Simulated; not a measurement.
C2H3NOS: molecular dynamics (part 1 of 2)

- system: C2H3NOS
- method: RKS PBE-d3bj/def2-SVP

The geometry comes from this level: PBE0-D4/def2-TZVP. Figures and captions count atoms from 1; the log counts them from 0 in places.

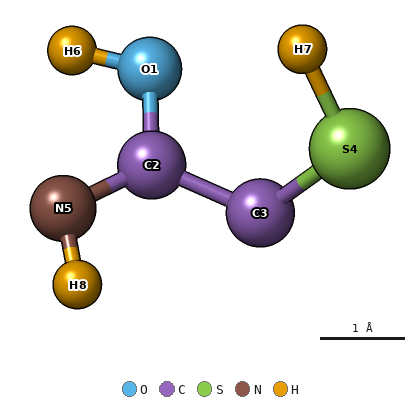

The input geometry (ball-and-stick view, seen at a tilt; atoms are numbered from 1 in the order of the input). Bond lengths as drawn: C–C 1.44 Å, C–N 1.27 Å, C–O 1.34 Å, C–S 1.62 Å, H–N 1.02 Å, H–O 0.97 Å and H–S 1.38 Å.

### Input file
```yaml
crystal:
  periodic: [false, false, false]
  atoms:
    - {symbol: O, position_ang: [0.818818, -0.448313, 1.098803]}
    - {symbol: C, position_ang: [-0.194030, 0.126605, 0.432589]}
    - {symbol: C, position_ang: [0.182710, 1.120767, -0.544966]}
    - {symbol: S, position_ang: [1.020701, 0.676689, -1.856174]}
    - {symbol: N, position_ang: [-1.398018, -0.214019, 0.645527]}
    - {symbol: H, position_ang: [0.410864, -1.032819, 1.754319]}
    - {symbol: H, position_ang: [1.300806, -0.665453, -1.725986]}
    - {symbol: H, position_ang: [-2.049652, 0.379443, 0.140186]}
basis:
  gaussian: {orbitals: def2-SVP}
hamiltonian: {xc: {name: PBE}, dispersion: d3bj}
md: {timestep: 0.5 fs, n_steps: 30, ensemble: nvt_langevin, temperature: 1500, initial_velocities: maxwell_boltzmann, friction: 0.01, seed: 524}
```

Run on 2 threads of Arm Neoverse V1, 23 GiB of memory available, shared host.

Run as:
```bash
dft run in.yaml --threads 2 --pin off --events-out ev --progress --plain --max-ram 4352MiB
```

### What the program printed
```
Functional definition: PBE
  name "PBE"
  cite "Perdew, Burke & Ernzerhof, Phys. Rev. Lett. 77, 3865 (1996) doi:10.1103/PhysRevLett.77.3865"
  parent pbe
  parameter kappa = 0.804
  parameter beta = 0.06672455060314922
  exchange = pbe_x(kappa = kappa, mu = beta*pi^2/3)
  correlation = pbe_c(beta = beta)
1010 factors; their error is unknown
mean field evaluation 1: about -16459.7938 eV, gradient 7.6e1 eV
mean field evaluation 2: about -16345.0174 eV, gradient 1.8e2 eV
mean field evaluation 4: about -16470.5656 eV, gradient 3.7e1 eV
mean field evaluation 8: about -16473.7413 eV, gradient 7.6e-1 eV
mean field evaluation 16: about -16473.6812 eV, gradient 8.0e-4 eV
mean field -16473.68115505 eV, -605.3966161861 hartree, gradient 3.1e-5 eV, S^2 0.000000; 0 other end points of the search recorded, 0 dependent functions left out
the calculation of the forces begins
reference -16473.68118129 eV, -605.3966171504 hartree; 23, 23 occupied and 66, 66 virtual orbitals, 1010 factors
md step     0: t =     0.00 fs  T =  1312.5 K  F+E_penalty+E_count = -16473.86100228 eV  E_kin = 1.357230 eV  (32 SCF iters)
these checks for a lower state are left out or cut short: starts, cluster_reference, orbital_swaps, neighbouring_geometries, increment
1010 factors; their error is unknown
mean field -16473.65504358 eV, -605.3956566072 hartree, gradient 1.2e-5 eV, S^2 0.000000; 0 other end points of the search recorded, 0 dependent functions left out
the calculation of the forces begins
reference -16473.65507006 eV, -605.3956575804 hartree; 23, 23 occupied and 66, 66 virtual orbitals, 1010 factors
md step     1: t =     0.50 fs  T =  1262.7 K  F+E_penalty+E_count = -16473.83475315 eV  E_kin = 1.305690 eV  (34 SCF iters, 3 dispersion substeps)
[... from here on the SCF iterations and repeated set-up lines of each step are left out, up to the last step ...]
md step     2: t =     1.00 fs  T =  1221.6 K  F+E_penalty+E_count = -16473.77869693 eV  E_kin = 1.263267 eV  (33 SCF iters, 3 dispersion substeps)
md step     3: t =     1.50 fs  T =  1105.2 K  F+E_penalty+E_count = -16473.70481434 eV  E_kin = 1.142891 eV  (35 SCF iters, 3 dispersion substeps)
md step     4: t =     2.00 fs  T =   957.7 K  F+E_penalty+E_count = -16473.62350612 eV  E_kin = 0.990376 eV  (33 SCF iters, 3 dispersion substeps)
md step     5: t =     2.50 fs  T =   837.1 K  F+E_penalty+E_count = -16473.55114894 eV  E_kin = 0.865601 eV  (34 SCF iters, 3 dispersion substeps)
md step     6: t =     3.00 fs  T =   788.1 K  F+E_penalty+E_count = -16473.50109531 eV  E_kin = 0.814923 eV  (35 SCF iters, 3 dispersion substeps)
md step     7: t =     3.50 fs  T =   741.0 K  F+E_penalty+E_count = -16473.47537883 eV  E_kin = 0.766294 eV  (34 SCF iters, 3 dispersion substeps)
md step     8: t =     4.00 fs  T =   713.0 K  F+E_penalty+E_count = -16473.46425305 eV  E_kin = 0.737302 eV  (33 SCF iters, 3 dispersion substeps)
md step     9: t =     4.50 fs  T =   809.9 K  F+E_penalty+E_count = -16473.46098681 eV  E_kin = 0.837466 eV  (35 SCF iters, 3 dispersion substeps)
md step    10: t =     5.00 fs  T =   744.4 K  F+E_penalty+E_count = -16473.46149696 eV  E_kin = 0.769740 eV  (33 SCF iters, 3 dispersion substeps)
md step    11: t =     5.50 fs  T =   780.4 K  F+E_penalty+E_count = -16473.46132284 eV  E_kin = 0.807003 eV  (35 SCF iters, 3 dispersion substeps)
md step    12: t =     6.00 fs  T =   731.2 K  F+E_penalty+E_count = -16473.44995055 eV  E_kin = 0.756099 eV  (35 SCF iters, 3 dispersion substeps)
md step    13: t =     6.50 fs  T =   783.7 K  F+E_penalty+E_count = -16473.42718119 eV  E_kin = 0.810376 eV  (35 SCF iters, 3 dispersion substeps)
md step    14: t =     7.00 fs  T =   778.0 K  F+E_penalty+E_count = -16473.40085900 eV  E_kin = 0.804523 eV  (34 SCF iters, 3 dispersion substeps)
md step    15: t =     7.50 fs  T =   769.3 K  F+E_penalty+E_count = -16473.39212728 eV  E_kin = 0.795507 eV  (34 SCF iters, 3 dispersion substeps)
md step    16: t =     8.00 fs  T =   701.3 K  F+E_penalty+E_count = -16473.41716384 eV  E_kin = 0.725202 eV  (35 SCF iters, 3 dispersion substeps)
md step    17: t =     8.50 fs  T =   767.4 K  F+E_penalty+E_count = -16473.46594852 eV  E_kin = 0.793522 eV  (34 SCF iters, 3 dispersion substeps)
md step    18: t =     9.00 fs  T =   863.0 K  F+E_penalty+E_count = -16473.51858798 eV  E_kin = 0.892399 eV  (33 SCF iters, 3 dispersion substeps)
md step    19: t =     9.50 fs  T =   860.4 K  F+E_penalty+E_count = -16473.55592420 eV  E_kin = 0.889673 eV  (35 SCF iters, 3 dispersion substeps)
md step    20: t =    10.00 fs  T =   909.1 K  F+E_penalty+E_count = -16473.56545281 eV  E_kin = 0.940111 eV  (35 SCF iters, 3 dispersion substeps)
md step    21: t =    10.50 fs  T =   837.3 K  F+E_penalty+E_count = -16473.55286707 eV  E_kin = 0.865826 eV  (35 SCF iters, 3 dispersion substeps)
md step    22: t =    11.00 fs  T =   756.1 K  F+E_penalty+E_count = -16473.53111598 eV  E_kin = 0.781896 eV  (35 SCF iters, 3 dispersion substeps)
md step    23: t =    11.50 fs  T =   790.2 K  F+E_penalty+E_count = -16473.50959707 eV  E_kin = 0.817156 eV  (34 SCF iters, 3 dispersion substeps)
md step    24: t =    12.00 fs  T =   860.4 K  F+E_penalty+E_count = -16473.48974730 eV  E_kin = 0.889756 eV  (34 SCF iters, 3 dispersion substeps)
md step    25: t =    12.50 fs  T =   828.2 K  F+E_penalty+E_count = -16473.47051322 eV  E_kin = 0.856389 eV  (34 SCF iters, 3 dispersion substeps)
md step    26: t =    13.00 fs  T =   836.1 K  F+E_penalty+E_count = -16473.45973802 eV  E_kin = 0.864562 eV  (34 SCF iters, 3 dispersion substeps)
md step    27: t =    13.50 fs  T =   815.0 K  F+E_penalty+E_count = -16473.45917891 eV  E_kin = 0.842740 eV  (34 SCF iters, 3 dispersion substeps)
md step    28: t =    14.00 fs  T =   788.2 K  F+E_penalty+E_count = -16473.46154142 eV  E_kin = 0.815031 eV  (34 SCF iters, 3 dispersion substeps)
md step    29: t =    14.50 fs  T =   814.9 K  F+E_penalty+E_count = -16473.46088112 eV  E_kin = 0.842641 eV  (34 SCF iters, 3 dispersion substeps)
these checks for a lower state are left out or cut short: starts, cluster_reference, orbital_swaps, neighbouring_geometries, increment
1010 factors; their error is unknown
mean field -16473.27785245 eV, -605.3817950889 hartree, gradient 1.4e-5 eV, S^2 0.000000; 0 other end points of the search recorded, 0 dependent functions left out
the calculation of the forces begins
reference -16473.27787839 eV, -605.3817960419 hartree; 23, 23 occupied and 66, 66 virtual orbitals, 1010 factors
1010 factors; their error is unknown
mean field evaluation 256: about -16473.3418 eV, gradient 2.3e-1 eV
mean field -16473.27785245 eV, -605.3817950889 hartree, gradient 1.9e-5 eV, S^2 0.000000; 1 other end points of the search recorded, 0 dependent functions left out
the calculation of the forces begins
reference -16473.27787839 eV, -605.3817960419 hartree; 23, 23 occupied and 66, 66 virtual orbitals, 1010 factors
md step    30: t =    15.00 fs  T =   776.0 K  F+E_penalty+E_count = -16473.45588111 eV  E_kin = 0.802429 eV  (32 SCF iters, 3 dispersion substeps)
```

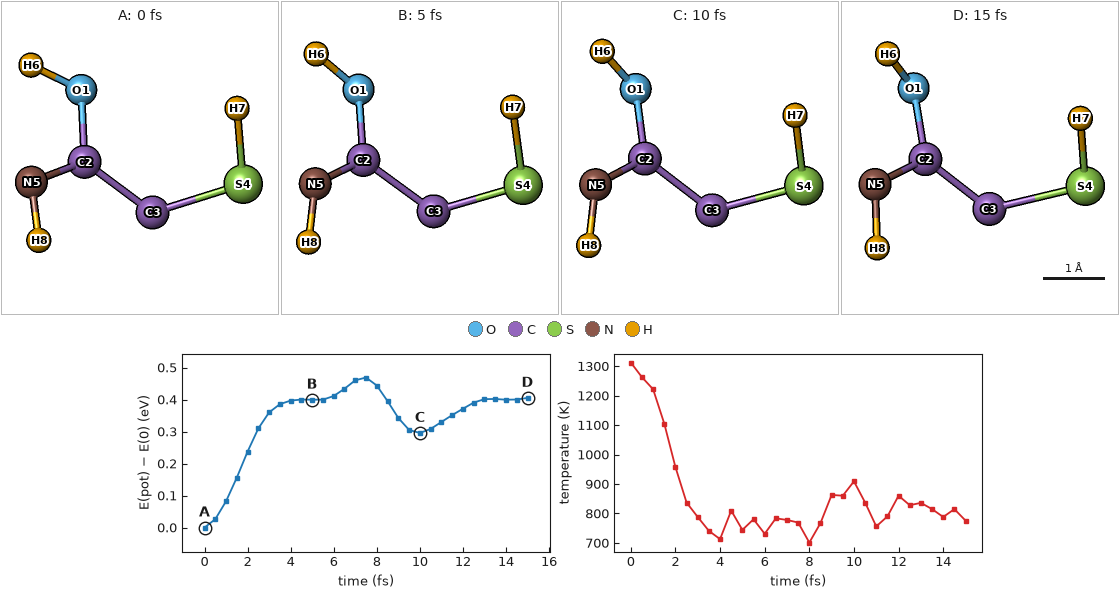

Frames of the molecular dynamics (ball-and-stick, seen at a tilt) above the curves, on which the letters mark them. The trajectory kept here has 31 frames over 15 fs. The temperature starts at 1312 K, ranges from 701 to 1312 K and averages 811 K over the second half. The potential energy ends 0.405 eV above its first value. After an unweighted best fit of the last frame on the first, the root-mean-square displacement is 0.16 Å, and O1 has moved furthest (0.34 Å).

```
Total energy: -16473.45590704 eV, -605.3883384744 hartree
Atom 0 at     0.701826    -0.508054     1.266637 Å, force    -0.875427    -0.480442    -1.432602 eV/Å
Atom 1 at    -0.218558     0.054034     0.395580 Å, force    -1.515579    -0.631554     1.634612 eV/Å
Atom 2 at     0.205062     1.059848    -0.458232 Å, force     1.160306     0.883793    -1.730764 eV/Å
Atom 3 at     1.097390     0.702965    -1.851962 Å, force    -0.804825     0.886936     0.794082 eV/Å
Atom 4 at    -1.510556    -0.260916     0.399473 Å, force     1.342686     0.666802     0.201641 eV/Å
Atom 5 at     0.333034    -1.412289     1.378851 Å, force     0.024669     0.005423     0.602434 eV/Å
Atom 6 at     1.162978    -0.665325    -1.926224 Å, force     0.204246    -0.605856     0.077495 eV/Å
Atom 7 at    -2.085513     0.542697     0.040823 Å, force     0.463924    -0.725102    -0.146897 eV/Å
Dipole moment:     0.142137    -0.397841    -0.263638 e Å
```

### Trajectory as extended XYZ (Å, eV, eV/Å), 31 frames, from step=0 to step=30
```
8
Properties=species:S:1:pos:R:3:forces:R:3 step=0 time_fs=0.0 energy=-16473.86100 temperature=1312.5
O     0.8188   -0.4483    1.0988    0.8041   0.1371  -0.1566
C    -0.1940    0.1266    0.4326    0.8354   0.3989  -0.1451
C     0.1827    1.1208   -0.5450   -0.4299   0.4258   0.4344
S     1.0207    0.6767   -1.8562    0.2737   0.4586  -0.7440
N    -1.3980   -0.2140    0.6455   -0.9231  -0.6330   0.4224
H     0.4109   -1.0328    1.7543   -0.3201  -0.4201   0.4510
H     1.3008   -0.6655   -1.7260    0.2196  -0.7133   0.0055
H    -2.0497    0.3794    0.1402   -0.4596   0.3459  -0.2676
8
Properties=species:S:1:pos:R:3:forces:R:3 step=1 time_fs=0.5 energy=-16473.83475 temperature=1262.7
O     0.8145   -0.4484    1.1053    0.8941   0.1703  -0.2657
C    -0.1987    0.1195    0.4348    1.5914   0.9638  -0.5812
C     0.1870    1.1188   -0.5481   -0.5616   0.3947   0.8206
S     1.0224    0.6798   -1.8543    0.3660   0.2199  -0.8671
N    -1.3934   -0.2113    0.6351   -2.2971  -0.5779   0.3605
H     0.4177   -1.0538    1.7440   -0.4033  -0.4980   0.5489
H     1.2885   -0.6721   -1.7243    0.2339  -0.5973  -0.0467
H    -2.0798    0.3830    0.1424    0.1766  -0.0755   0.0308
8
Properties=species:S:1:pos:R:3:forces:R:3 step=2 time_fs=1.0 energy=-16473.77870 temperature=1221.6
O     0.8105   -0.4490    1.1117    0.9362   0.1354  -0.2866
C    -0.2029    0.1128    0.4373    2.3533   1.4947  -0.9849
C     0.1909    1.1166   -0.5508   -0.6627   0.3705   1.1555
S     1.0243    0.6828   -1.8527    0.4500  -0.0763  -0.9585
N    -1.3892   -0.2085    0.6244   -3.6412  -0.5706   0.3473
H     0.4232   -1.0759    1.7343   -0.4343  -0.5091   0.5661
H     1.2785   -0.6826   -1.7235    0.2365  -0.4088  -0.1022
H    -2.1082    0.3874    0.1450    0.7622  -0.4358   0.2634
8
Properties=species:S:1:pos:R:3:forces:R:3 step=3 time_fs=1.5 energy=-16473.70481 temperature=1105.2
O     0.8065   -0.4501    1.1179    0.8969  -0.0213  -0.1868
C    -0.2066    0.1068    0.4396    3.0587   1.9275  -1.2938
C     0.1942    1.1140   -0.5532   -0.7318   0.3597   1.4335
S     1.0266    0.6853   -1.8511    0.5196  -0.3998  -1.0229
N    -1.3861   -0.2062    0.6138   -4.8339  -0.6004   0.3758
H     0.4283   -1.1013    1.7267   -0.3904  -0.3726   0.4386
H     1.2690   -0.6966   -1.7230    0.2349  -0.1783  -0.1576
H    -2.1338    0.3922    0.1495    1.2459  -0.7148   0.4131
8
Properties=species:S:1:pos:R:3:forces:R:3 step=4 time_fs=2.0 energy=-16473.62351 temperature=957.7
O     0.8028   -0.4517    1.1238    0.8195  -0.2414  -0.0391
C    -0.2095    0.1015    0.4410    3.6423   2.2567  -1.5043
C     0.1967    1.1111   -0.5550   -0.7629   0.3672   1.6397
S     1.0292    0.6871   -1.8497    0.5601  -0.6856  -1.0612
N    -1.3839   -0.2041    0.6032   -5.8102  -0.6520   0.4251
H     0.4331   -1.1273    1.7202   -0.3155  -0.1564   0.2507
H     1.2586   -0.7106   -1.7223    0.2410   0.0300  -0.2075
H    -2.1556    0.3969    0.1543    1.6256  -0.9185   0.4965
8
Properties=species:S:1:pos:R:3:forces:R:3 step=5 time_fs=2.5 energy=-16473.55115 temperature=837.1
O     0.8000   -0.4534    1.1294    0.7284  -0.4649   0.0989
C    -0.2113    0.0965    0.4421    4.0518   2.5122  -1.6553
C     0.1988    1.1081   -0.5560   -0.7704   0.3746   1.7966
S     1.0319    0.6888   -1.8484    0.5808  -0.9328  -1.0828
N    -1.3831   -0.2019    0.5928   -6.4515  -0.7623   0.5164
H     0.4371   -1.1522    1.7128   -0.2404   0.0615   0.0799
H     1.2492   -0.7239   -1.7220    0.2503   0.2157  -0.2503
H    -2.1728    0.3976    0.1601    1.8511  -1.0041   0.4965
8
Properties=species:S:1:pos:R:3:forces:R:3 step=6 time_fs=3.0 energy=-16473.50109 temperature=788.1
O     0.7974   -0.4553    1.1348    0.6275  -0.7044   0.2353
C    -0.2120    0.0920    0.4427    4.1926   2.6779  -1.7366
C     0.2010    1.1056   -0.5564   -0.7688   0.3720   1.9274
S     1.0345    0.6904   -1.8472    0.5952  -1.1508  -1.1038
N    -1.3841   -0.1995    0.5828   -6.6641  -0.9018   0.6299
H     0.4400   -1.1766    1.7053   -0.1620   0.2979  -0.0890
H     1.2406   -0.7368   -1.7225    0.2590   0.3862  -0.2860
H    -2.1855    0.3948    0.1674    1.9206  -0.9771   0.4228
8
Properties=species:S:1:pos:R:3:forces:R:3 step=7 time_fs=3.5 energy=-16473.47538 temperature=741.0
O     0.7949   -0.4574    1.1402    0.5326  -0.9212   0.3383
C    -0.2116    0.0885    0.4425    4.0984   2.7380  -1.7354
C     0.2031    1.1034   -0.5563   -0.7533   0.3671   2.0297
S     1.0366    0.6917   -1.8459    0.6015  -1.3392  -1.1265
N    -1.3864   -0.1974    0.5726   -6.4707  -1.0703   0.7676
H     0.4430   -1.1999    1.6979   -0.0987   0.5279  -0.2391
H     1.2309   -0.7497   -1.7243    0.2686   0.5413  -0.3127
H    -2.1927    0.3896    0.1768    1.8216  -0.8435   0.2782
8
Properties=species:S:1:pos:R:3:forces:R:3 step=8 time_fs=4.0 energy=-16473.46425 temperature=713.0
O     0.7924   -0.4599    1.1458    0.4425  -1.0769   0.3816
C    -0.2112    0.0862    0.4421    3.9188   2.7116  -1.6716
C     0.2046    1.1013   -0.5555   -0.7218   0.3710   2.0873
S     1.0386    0.6928   -1.8445    0.5889  -1.4902  -1.1285
N    -1.3895   -0.1965    0.5625   -6.0317  -1.2724   0.9219
H     0.4460   -1.2221    1.6891   -0.0597   0.7181  -0.3467
H     1.2206   -0.7611   -1.7258    0.2819   0.6709  -0.3342
H    -2.1948    0.3829    0.1867    1.5812  -0.6320   0.0902
8
Properties=species:S:1:pos:R:3:forces:R:3 step=9 time_fs=4.5 energy=-16473.46099 temperature=809.9
O     0.7894   -0.4624    1.1517    0.3778  -1.1915   0.3886
C    -0.2107    0.0840    0.4414    3.6221   2.6385  -1.5801
C     0.2055    1.0989   -0.5538   -0.6737   0.3756   2.1078
S     1.0410    0.6939   -1.8430    0.5534  -1.6069  -1.1085
N    -1.3935   -0.1962    0.5526   -5.3366  -1.5240   1.0993
H     0.4487   -1.2426    1.6801   -0.0422   0.8664  -0.4154
H     1.2088   -0.7707   -1.7280    0.3009   0.7755  -0.3517
H    -2.1933    0.3748    0.1966    1.1983  -0.3336  -0.1401
```

Run time: the run behind this (8 atoms in its input) took 43 s (wall time) on 2 threads of Arm Neoverse V1. The machine was shared, and the program was a development build.
